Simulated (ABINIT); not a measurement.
# Rhodium (Fm-3m): phonons and their coupling to the electrons, part 3 of 5

Wanted: the coupling constant λ of Rhodium (Fm-3m) at ambient pressure.

ABINIT 10.8.3; DFT PBE, scalar-relativistic, plane waves, PseudoDojo norm-conserving pseudopotentials.

So far. Step 3 (Relaxing the cell and atoms): The volume changes by +3.0 % in this run and stands +3.0 % from the first cell. Step 4 (Ground state): The cell stands at -1.2 GPa: the relaxation ran with a smoothed and higher cutoff, and the difference is a stress of the finite basis. The relaxed cell has a = 3.833 Å (conventional setting).

The database entry behind the starting cell differs from later determinations by our own check (an axis about 0.2 % short against later determinations), so it need not match the best structure at ambient conditions.

## 7. Dispersion

anaddb transforms the dynamical matrices to force constants and back along the path; points of the mesh come back as solved, but for the sum rule and, in polar crystals, the LO-TO term at Γ; the rest is interpolation.

anaddb.abi reads:

```
ddb_filepath "all_DDB"
output_file "anaddb.abo"
outdata_prefix "anaddb"
ifcflag 1
ngqpt 4 4 4
nqshft 1
q1shft 0.0 0.0 0.0
asr 1
chneut 0
dipdip 0
dipquad 0
quadquad 0
enunit 0
eivec 0
nph1l 62
qph1l 
    0.0 0.0 0.0 1.0
    0.05 0.0 0.05 1.0
    0.1 0.0 0.1 1.0
    0.15 0.0 0.15 1.0
    0.2 0.0 0.2 1.0
    0.25 0.0 0.25 1.0
    0.3 0.0 0.3 1.0
    0.35 0.0 0.35 1.0
    0.4 0.0 0.4 1.0
    0.45 0.0 0.45 1.0
    0.5 0.0 0.5 1.0
    0.5125 0.025 0.5125 1.0
    0.525 0.05 0.525 1.0
    0.5375 0.075 0.5375 1.0
    0.55 0.1 0.55 1.0
    0.5625 0.125 0.5625 1.0
    0.575 0.15 0.575 1.0
    0.5875 0.175 0.5875 1.0
    0.6 0.2 0.6 1.0
    0.6125 0.225 0.6125 1.0
    0.625 0.25 0.625 1.0
    0.375 0.375 0.75 1.0
    0.3375 0.3375 0.675 1.0
    0.3 0.3 0.6 1.0
    0.2625 0.2625 0.525 1.0
    0.225 0.225 0.45 1.0
    0.1875 0.1875 0.375 1.0
    0.15 0.15 0.3 1.0
    0.1125 0.1125 0.225 1.0
    0.075 0.075 0.15 1.0
    0.0375 0.0375 0.075 1.0
    0.0 0.0 0.0 1.0
    0.05 0.05 0.05 1.0
    0.1 0.1 0.1 1.0
    0.15 0.15 0.15 1.0
    0.2 0.2 0.2 1.0
    0.25 0.25 0.25 1.0
    0.3 0.3 0.3 1.0
    0.35 0.35 0.35 1.0
    0.4 0.4 0.4 1.0
    0.45 0.45 0.45 1.0
    0.5 0.5 0.5 1.0
    0.5 0.475 0.525 1.0
    0.5 0.45 0.55 1.0
    0.5 0.425 0.575 1.0
    0.5 0.4 0.6 1.0
    0.5 0.375 0.625 1.0
    0.5 0.35 0.65 1.0
    0.5 0.325 0.675 1.0
    0.5 0.3 0.7 1.0
    0.5 0.275 0.725 1.0
    0.5 0.25 0.75 1.0
    0.5 0.225 0.725 1.0
    0.5 0.2 0.7 1.0
    0.5 0.175 0.675 1.0
    0.5 0.15 0.65 1.0
    0.5 0.125 0.625 1.0
    0.5 0.1 0.6 1.0
    0.5 0.075 0.575 1.0
    0.5 0.05 0.55 1.0
    0.5 0.025 0.525 1.0
    0.5 0.0 0.5 1.0
```

mrgddb.in reads:

```
all_DDB
merged
8
dfpt_gammao_DDB
dfpt_qo_DS1_DDB
dfpt_qo_DS2_DDB
dfpt_qo_DS3_DDB
dfpt_qo_DS4_DDB
dfpt_qo_DS5_DDB
dfpt_qo_DS6_DDB
dfpt_qo_DS7_DDB
```

The run is started by

```console
> mrgddb < mrgddb.in > mrgddb.log
> OMP_NUM_THREADS=1 anaddb anaddb.abi > anaddb.log
```

Numbers of over 12 decimals in the logs are rounded to 6 here.

anaddb.abo, the main output file:

```text
[banners, grids, parts of the stress and lines that vanish by symmetry left out]
-outvars_anaddb: echo values of input variables ----------------------

 Flags :
[...]
Phonon wavevector (reduced coordinates) :  0.00000  0.00000  0.00000
 Phonon energies in Hartree :
[...]
Phonon frequencies in cm-1    :
-  0.000000E+00  0.000000E+00  0.000000E+00
[...]
Phonon wavevector (reduced coordinates) :  0.05000  0.00000  0.05000
 Phonon energies in Hartree :
[...]
Phonon frequencies in cm-1    :
-  2.849991E+01  2.849991E+01  5.064224E+01
[...]
Phonon wavevector (reduced coordinates) :  0.10000  0.00000  0.10000
 Phonon energies in Hartree :
[...]
Phonon frequencies in cm-1    :
-  5.658909E+01  5.658909E+01  9.835578E+01
[...]
Phonon wavevector (reduced coordinates) :  0.15000  0.00000  0.15000
 Phonon energies in Hartree :
[...]
Phonon frequencies in cm-1    :
-  8.355073E+01  8.355073E+01  1.404091E+02
[...]
Phonon wavevector (reduced coordinates) :  0.20000  0.00000  0.20000
 Phonon energies in Hartree :
[...]
Phonon frequencies in cm-1    :
-  1.083556E+02  1.083556E+02  1.745685E+02
  Phonon wavevector (reduced coordinates) :  0.25000  0.00000  0.25000
 Phonon energies in Hartree :
[...]
Phonon frequencies in cm-1    :
-  1.299605E+02  1.299605E+02  1.994964E+02
  Phonon wavevector (reduced coordinates) :  0.30000  0.00000  0.30000
 Phonon energies in Hartree :
[...]
Phonon frequencies in cm-1    :
-  1.476543E+02  1.476543E+02  2.151157E+02
  Phonon wavevector (reduced coordinates) :  0.35000  0.00000  0.35000
 Phonon energies in Hartree :
[...]
Phonon frequencies in cm-1    :
-  1.611935E+02  1.611935E+02  2.227496E+02
  Phonon wavevector (reduced coordinates) :  0.40000  0.00000  0.40000
 Phonon energies in Hartree :
[...]
Phonon frequencies in cm-1    :
-  1.706718E+02  1.706718E+02  2.248842E+02
  Phonon wavevector (reduced coordinates) :  0.45000  0.00000  0.45000
 Phonon energies in Hartree :
[...]
Phonon frequencies in cm-1    :
-  1.762770E+02  1.762770E+02  2.244963E+02
  Phonon wavevector (reduced coordinates) :  0.50000  0.00000  0.50000
 Phonon energies in Hartree :
[...]
Phonon frequencies in cm-1    :
-  1.781332E+02  1.781332E+02  2.240466E+02
  Phonon wavevector (reduced coordinates) :  0.51250  0.02500  0.51250
 Phonon energies in Hartree :
[...]
Phonon frequencies in cm-1    :
-  1.780039E+02  1.782837E+02  2.238288E+02
  Phonon wavevector (reduced coordinates) :  0.52500  0.05000  0.52500
 Phonon energies in Hartree :
[...]
Phonon frequencies in cm-1    :
-  1.776178E+02  1.787351E+02  2.231793E+02
  Phonon wavevector (reduced coordinates) :  0.53750  0.07500  0.53750
 Phonon energies in Hartree :
[...]
Phonon frequencies in cm-1    :
-  1.769797E+02  1.794866E+02  2.221091E+02
[...]
Phonon wavevector (reduced coordinates) :  0.50000  0.17500  0.67500
 Phonon energies in Hartree :
[...]
Phonon frequencies in cm-1    :
-  1.772603E+02  1.850117E+02  2.065330E+02
  Phonon wavevector (reduced coordinates) :  0.50000  0.15000  0.65000
 Phonon energies in Hartree :
[...]
Phonon frequencies in cm-1    :
-  1.773526E+02  1.827937E+02  2.105079E+02
  Phonon wavevector (reduced coordinates) :  0.50000  0.12500  0.62500
 Phonon energies in Hartree :
[...]
Phonon frequencies in cm-1    :
-  1.774853E+02  1.810835E+02  2.142215E+02
  Phonon wavevector (reduced coordinates) :  0.50000  0.10000  0.60000
 Phonon energies in Hartree :
[...]
Phonon frequencies in cm-1    :
-  1.776499E+02  1.798433E+02  2.175227E+02
  Phonon wavevector (reduced coordinates) :  0.50000  0.07500  0.57500
 Phonon energies in Hartree :
[...]
Phonon frequencies in cm-1    :
-  1.778258E+02  1.790060E+02  2.202683E+02
  Phonon wavevector (reduced coordinates) :  0.50000  0.05000  0.55000
 Phonon energies in Hartree :
[...]
Phonon frequencies in cm-1    :
-  1.779837E+02  1.784899E+02  2.223314E+02
  Phonon wavevector (reduced coordinates) :  0.50000  0.02500  0.52500
 Phonon energies in Hartree :
[...]
Phonon frequencies in cm-1    :
-  1.780937E+02  1.782173E+02  2.236123E+02
  Phonon wavevector (reduced coordinates) :  0.50000  0.00000  0.50000
 Phonon energies in Hartree :
[...]
Phonon frequencies in cm-1    :
-  1.781332E+02  1.781332E+02  2.240466E+02
-
```

Run time: 0.52 s. Hardware: 1 thread of Arm Neoverse V1, shared host.

Read from the output:

```yaml
lowest_frequency_on_the_path: 0 cm⁻¹
```

Anaddb. The phonon branches at the labelled points (cm⁻¹):

```csv
point,branch 1,branch 2,branch 3
Γ,0,0,0
X,178,178,224
U,166,193,205
jump to K,166,193,205
Γ,0,0,0
L,134,134,233
W,177,194,194
X,178,178,224
```

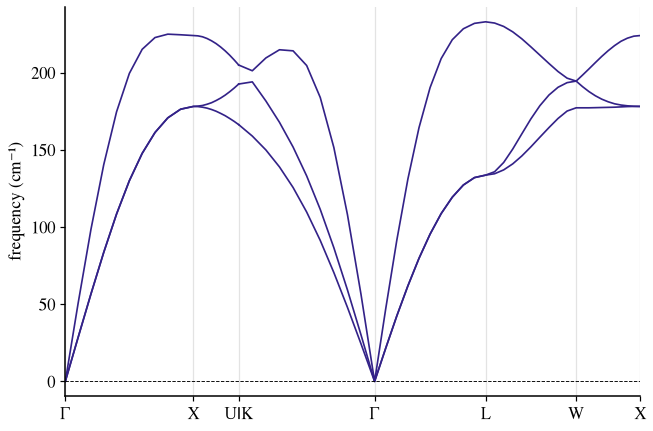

Phonon branches along the path.

All branches are real along the path.

## 8. Density of states

Sums over the zone need many more wavevectors than were solved, so the interpolation is sampled on a dense mesh.

anaddb.abi reads:

```
ddb_filepath "all_DDB"
output_file "anaddb.abo"
outdata_prefix "anaddb"
ifcflag 1
ngqpt 4 4 4
nqshft 1
q1shft 0.0 0.0 0.0
asr 1
chneut 0
dipdip 0
dipquad 0
quadquad 0
prtdos 2
ng2qpt 20 20 20
dosdeltae 4.5563e-06
ntemper 11
temperinc 100.0
tempermin 0.0
```

The run is started by

```console
> OMP_NUM_THREADS=1 anaddb anaddb.abi > anaddb.log
```

anaddb.abo, the main output file:

```text
[banners, grids, parts of the stress and lines that vanish by symmetry left out]
-outvars_anaddb: echo values of input variables ----------------------

 Flags :
     ifcflag         1
 Miscellaneous information :
         asr         1
      chneut         0
 Interatomic Force Constants Inputs :
      dipdip         0
     dipquad         0
    quadquad         0
      ifcana         0
      ifcout         0
 Description of grid 1 :
        brav         1
       ngqpt         4         4         4
      nqshft         1
      q1shft
                     0.00000000E+00  0.00000000E+00  0.00000000E+00
 Phonon DOS information :
   dosdeltae  4.55630000E-06
    dossmear  4.55633525E-06
 Description of grid 2 (Fourier interp. or BZ sampling):
      ng2qpt        20        20        20
      ngrids         4
      q2shft         0.00000000E+00  0.00000000E+00  0.00000000E+00

================================================================================

 read the DDB information and perform some checks

  ==== Info on the Cryst% object ====
 Real(R)+Recip(G) space primitive vectors, cartesian coordinates (Bohr,Bohr^-1):
 R(1)=  0.0000000  3.6219852  3.6219852  G(1)= -0.1380458  0.1380458  0.1380458
 R(2)=  3.6219852  0.0000000  3.6219852  G(2)=  0.1380458 -0.1380458  0.1380458
 R(3)=  3.6219852  3.6219852  0.0000000  G(3)=  0.1380458  0.1380458 -0.1380458
 Unit cell volume ucvol=  9.5032035E+01 bohr^3
 Angles (23,13,12)=  6.00000000E+01  6.00000000E+01  6.00000000E+01 degrees
 Time-reversal symmetry is present
 Reduced atomic positions [iatom, xred, symbol]:
    1)    0.0000000  0.0000000  0.0000000  Rh

 DDB file with 8 blocks has been read.

================================================================================

 Calculation of the interatomic forces

       Homogeneous q point set in the B.Z.
 Grid q points  :       64
  1)   0.00000000E+00  0.00000000E+00  0.00000000E+00
  2)   2.50000000E-01  0.00000000E+00  0.00000000E+00
  3)   5.00000000E-01  0.00000000E+00  0.00000000E+00
  4)  -2.50000000E-01  0.00000000E+00  0.00000000E+00
  5)   0.00000000E+00  2.50000000E-01  0.00000000E+00
  6)   2.50000000E-01  2.50000000E-01  0.00000000E+00
  7)   5.00000000E-01  2.50000000E-01  0.00000000E+00
  8)  -2.50000000E-01  2.50000000E-01  0.00000000E+00
  9)   0.00000000E+00  5.00000000E-01  0.00000000E+00
 10)   2.50000000E-01  5.00000000E-01  0.00000000E+00
 11)   5.00000000E-01  5.00000000E-01  0.00000000E+00
 12)  -2.50000000E-01  5.00000000E-01  0.00000000E+00
 13)   0.00000000E+00 -2.50000000E-01  0.00000000E+00
 14)   2.50000000E-01 -2.50000000E-01  0.00000000E+00
[...]
58)   2.50000000E-01  5.00000000E-01 -2.50000000E-01
 59)   5.00000000E-01  5.00000000E-01 -2.50000000E-01
 60)  -2.50000000E-01  5.00000000E-01 -2.50000000E-01
 61)   0.00000000E+00 -2.50000000E-01 -2.50000000E-01
 62)   2.50000000E-01 -2.50000000E-01 -2.50000000E-01
 63)   5.00000000E-01 -2.50000000E-01 -2.50000000E-01
 64)  -2.50000000E-01 -2.50000000E-01 -2.50000000E-01

 The interatomic forces have been obtained

================================================================================

 Calculation of phonon density of states

 Average speed of sound partial sums:     0.1709319946E-02 (at units)
-                                   =           3.7395 [km/s]

 Debye frequency from partial sums:     0.1459991569E-02 (Ha)
-                                 =     0.9606283054E+01 (THz)
-Debye temperature from partial sums:     0.4610288741E+03 (K)

 Average speed of sound:     0.1805640212E-02 (at units)
-                      =           3.9502 [km/s]

 Debye frequency from DOS:     0.1542262168E-02 (Ha)
-                        =     0.1014759759E+02 (THz)
-Debye temperature from DOS:     0.4870078744E+03 (K)

-
```

It took 0.68 s on 1 thread.

Read from the output:

- share of modes beyond 3i cm⁻¹ on the dense interpolated mesh: 0
- zero-point energy per atom: 31.29 meV
- heat capacity at 300 K: 23.57 J/(mol atoms K)
- vibrational entropy at 300 K: 31.82 J/(mol atoms K)

The phonon density of states has structure finer than the step of the table below, so its rows give means over 20 cm⁻¹, whole bins alone (the curve runs from -30 to 263 cm⁻¹). Peaks (cm⁻¹: height): 175.0: 0.0348, 218.0: 0.0608.

Tetrahedra. The phonon density of states by wavenumber; means over each step:

```csv
wavenumber (cm⁻¹),phonon density of states (1/cm⁻¹/cell)
0,2.5e-6
20,1.2e-4
40,6.0e-4
60,0.00151
80,0.00305
100,0.00577
120,0.0115
140,0.0250
160,0.0307
180,0.0247
200,0.0134
220,0.0332
240,4.0e-4
```

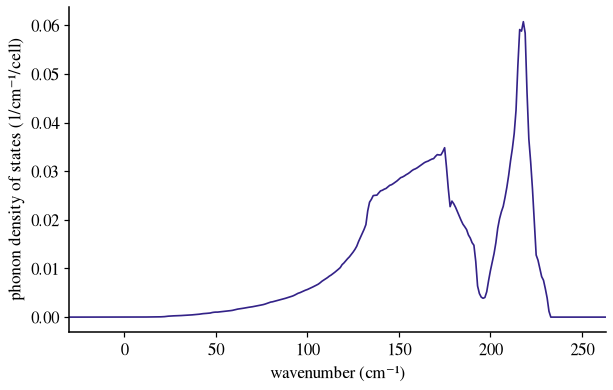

Phonon density of states, plotted against wavenumber.

Harmonic thermodynamic functions per atom, summed over the density of states scaled to three modes an atom; melting is ignored. Thermodynamic functions:

| T (K) | F_vib (meV/atom) | S (J/mol-atom/K) | C_V (J/mol-atom/K) |
| --- | --- | --- | --- |
| 0 | 31.29 | 0 | 0 |
| 50 | 31.07 | 1.863 | 5.516 |
| 100 | 28.3 | 9.171 | 15.63 |
| 200 | 11.45 | 22.54 | 22 |
| 300 | -16.99 | 31.82 | 23.57 |
| 400 | -53.69 | 38.69 | 24.16 |
| 500 | -96.7 | 44.11 | 24.44 |
| 600 | -144.8 | 48.58 | 24.59 |
| 700 | -197.2 | 52.38 | 24.68 |
| 800 | -253.2 | 55.68 | 24.74 |
| 900 | -312.5 | 58.6 | 24.79 |
| 1000 | -374.6 | 61.21 | 24.82 |

At 300 K the heat capacity has reached 95 % of the Dulong-Petit value.

## 9. Levels on a dense mesh

The coupling is a sum over pairs of states at the Fermi level and needs a much denser mesh than the density does.

nscf.abi reads:

```
# bands on a dense mesh
iscf -2
getden_filepath "gso_DEN"
tolwfr 1.0d-16
nbdbuf 2
prtwf 1

# basis, mesh and filling
ecut 40.0
ngkpt 36 36 36
nshiftk 1
shiftk 0.0 0.0 0.0
istwfk *1
occopt 7
tsmear 0.01
nband 15
nstep 100
diemac 1000000.0
prtebands 0
prtgsr 0

# cell and atoms
acell 5.12226066 5.12226066 5.12226066
rprim 
    0.0 0.7071067812 0.7071067812
    0.7071067812 0.0 0.7071067812
    0.7071067812 0.7071067812 0.0
ntypat 1
znucl 45
natom 1
typat 1
xred 
    0.0 0.0 0.0
pp_dirpath "./pseudo"
pseudos "Rh.upf"
```

The run is started by

```console
> OMP_NUM_THREADS=1 mpirun -n 4 abinit nscf.abi > nscf.log
```

nscf.abo, the main output file:

```text
[banners, grids, parts of the stress and lines that vanish by symmetry left out]
- input  file    -> nscf.abi
- output file    -> nscf.abo
- root for input  files -> nscfi
[...]
Symmetries : space group Fm -3 m (#225); Bravais cF (face-center cubic)
[...]
mpw =        1177          nfft =       27000          nkpt =        1240
[...]
== DATASET  1 ==================================================================
[...]
cutoff_energies: {ecut:  40.0, pawecutdg:  -1.0, }
[...]
-outvars: echo values of variables after computation
            acell      5.1222606600E+00  5.1222606600E+00  5.1222606600E+00 Bohr
================================================================================
```

Wall time 2 min (4 MPI ranks); 7.9 min of CPU time.

(Part 3 of 5 ends here.)

[Host names and launcher messages were left out of these logs when they were recorded.]

[Logs are printed without paths, hosts, clocks, repeated set-up lines and the standing remarks that a program may print on its own settings, such as how far it seeks lower states.]

[Hosts, paths, dates, database ids (printed as entryN), source tags and the programs' standing remarks are cut or masked in the printed files.]
